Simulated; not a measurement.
# Structure of ZnCr₂S₄

Kalininite (ZnCr₂S₄), tetragonal, space group I4₁/amd (No. 141), with a = 6.983 Å and c = 9.819 Å. Cell and atoms were relaxed with PBEsol.

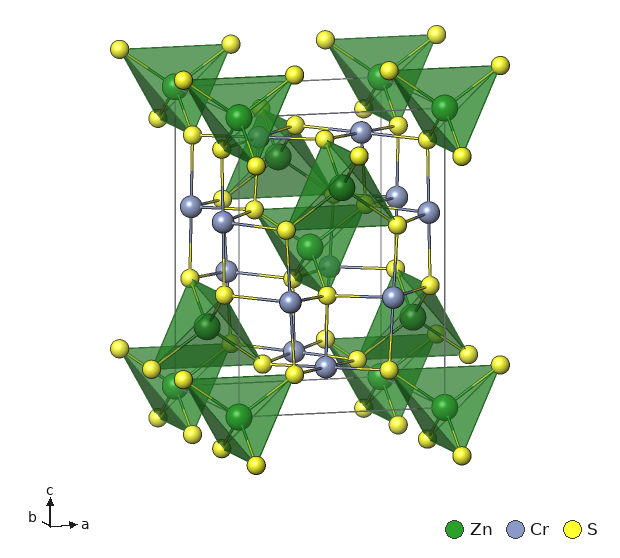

The Zn atoms sit inside the shaded polyhedra. Thin lines mark the conventional cell. Atoms beyond the cell are drawn where they complete the neighbours of those inside.

Around each Zn lie four S, at the corners of a tetrahedron, 2.30 Å away. Each Cr has six S neighbours, 2.37–2.38 Å away, at the corners of an octahedron. No two ZnS₄ tetrahedra have an atom in common. The CrS₆ octahedra share edges with one another. Each S is bound to three Cr and one Zn. Taken together, the bonds run through the whole crystal in three dimensions.

With 4 formula units in a cell of 478.8 Å³ the density is 4.13 g/cm³.

Measured cost: 8.8 min on 4 threads of Arm Neoverse V2, shared host (cell relaxation, PBEsol, spin-polarised, ZnCr2S4, 14 atoms, k-mesh 4×4×4, cutoff 1278.9 eV).
